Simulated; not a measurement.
# FeC₂N₂S₂: which moments are parallel?

FeC₂N₂S₂ in the monoclinic space group C2/m. Collinear spins, PBEsol+U. Arrows show the moments; their direction in space is only a way to draw them. Other atoms are drawn small. Thin lines mark a cell that repeats in the calculation.

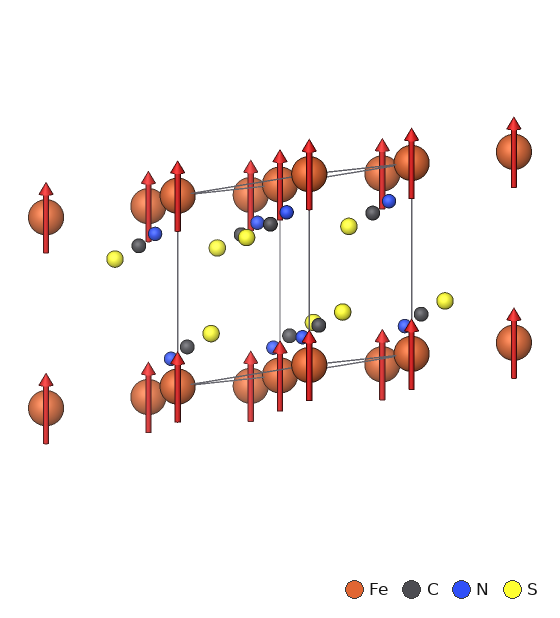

The Fe atoms carry 3.32 μB each, as the program attributes them to the atoms. The cell that ran holds one such atom, so the moments of all Fe atoms are parallel by construction. One run doesn't tell whether another order has a lower energy.

Cost of the run (SCF, PBEsol+U, spin-polarised, FeC2S2N2, 7 atoms, k-mesh 8×8×6, cutoff 420 eV): 49 s of wall time on 4 threads of Intel Xeon 6975P-C (Granite Rapids), shared host.
